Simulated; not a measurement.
System: EuTiO3, space group I4/mcm.

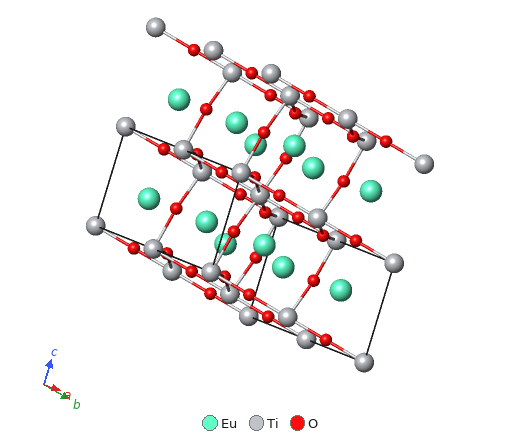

The structure (europium green, titanium light grey, oxygen red). 1×1×2 cells are drawn. Some periodic images of atoms are drawn too.

```yaml
crystal:
  lattice:
    - [-5.48110, 5.48110, 7.87637]
    - [0.00000, 0.00000, 7.87637]
    - [0.00000, 5.48110, 0.00000]
  atoms:
    - { symbol: Eu, position: [0.00000, 0.25000, 0.50000] }
    - { symbol: Eu, position: [0.50000, 0.25000, 0.50000] }
    - { symbol: Eu, position: [0.50000, 0.75000, 0.50000] }
    - { symbol: Eu, position: [0.00000, 0.75000, 0.50000] }
    - { symbol: Ti, position: [0.00000, 0.00000, 0.00000] }
    - { symbol: Ti, position: [0.50000, 0.00000, 0.00000] }
    - { symbol: Ti, position: [0.00000, 0.50000, 0.00000] }
    - { symbol: Ti, position: [0.50000, 0.50000, 0.00000] }
    - { symbol: O, position: [0.00000, 0.75000, 0.00000] }
    - { symbol: O, position: [0.50000, 0.75000, 0.00000] }
    - { symbol: O, position: [0.00000, 0.25000, 0.00000] }
    - { symbol: O, position: [0.50000, 0.25000, 0.00000] }
    - { symbol: O, position: [0.29207, 0.70793, 0.91587] }
    - { symbol: O, position: [0.79207, 0.70793, 0.91587] }
    - { symbol: O, position: [0.20793, 0.29207, 0.08413] }
    - { symbol: O, position: [0.70793, 0.29207, 0.08413] }
    - { symbol: O, position: [0.70793, 0.79207, 0.50000] }
    - { symbol: O, position: [0.20793, 0.79207, 0.50000] }
    - { symbol: O, position: [0.79207, 0.20793, 0.50000] }
    - { symbol: O, position: [0.29207, 0.20793, 0.50000] }
```

Level of theory: PBE with U = 6 eV on Eu f and U = 3 eV on Ti d; plane-wave spin-polarised DFT, collinear, default PAW files, self-consistent single point. Run with cutoff 420 eV, 4×8×8 k-mesh, Fermi-Dirac occupations, smearing width 0.05 eV, search for lower states off, initial order antiferro q=(1/2,1/2,1/2) +-+-+--+, supercell matrix ([2, 0, 0], [1, 1, 0], [1, 0, 1]), start orbitals matrices of the lowest run so far, starting moments on Eu and Ti, summing to 0 μB. Functional: PBE with U = 6 eV on Eu f and U = 3 eV on Ti d. The cell is a computed entry of a database, at its computed volume; whether it is the phase that this substance takes at low temperature was not checked, so the results belong to this structure alone. The program's own search for lower states was off in the run that this rests on. The 4f shell is half filled, so it carries no orbital moment to first order.

Give the site moment at this level of theory.

By Hund's rule a half-filled 4f shell holds seven parallel spins, so Eu carries about 7 μB. Opposed moments of equal size cancel, so the cell has no net moment. Symmetry leaves 4 kinds of site among the 20 atoms, and equivalent atoms carry values of equal size. Of the site moment by atom, the largest in size is 6.74 μB, on Eu1.

Site moment by atom:

```csv
atom,site moment (μB)
Eu1,6.74
Eu2,-6.74
Eu3,6.74
Eu4,-6.74
Ti5,0.00
Ti6,0.00
Ti7,0.00
Ti8,0.00
O9,0.02
O10,-0.02
O11,-0.02
O12,0.02
O13,0.00
O14,0.00
O15,0.00
O16,0.00
O17,0.00
O18,0.00
O19,0.00
O20,0.00
```

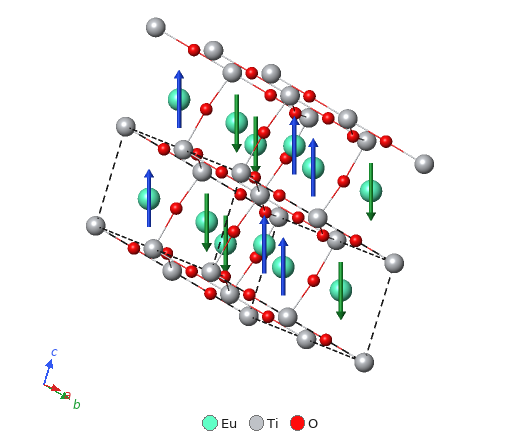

Site moment as arrows, the longest 6.74 μB. Up and down stand for the sign. Arrows give size and sign along the axis of quantisation, drawn up and down the page. The two directions have two colours. 1×1×2 cells are drawn.

Measured cost: 56 s on 4 threads of Arm Neoverse V2, shared host (SCF, PBE+U, spin-polarised, EuTiO3, 20 atoms, k-mesh 4×8×8, cutoff 420 eV).

[Logs and program files are shortened in this print: banners, set-up blocks, solver, clock and traceback lines can be left out without a mark of their own.]

[Logs are printed without paths, hosts, clocks, repeated set-up lines and the standing remarks that a program may print on its own settings, such as how far it seeks lower states.]

[Hosts, paths, dates, database ids (printed as entryN), source tags and the programs' standing remarks are cut or masked in the printed files.]

[Where a cell is said to come from a database of computed structures, the database is the Materials Project.]
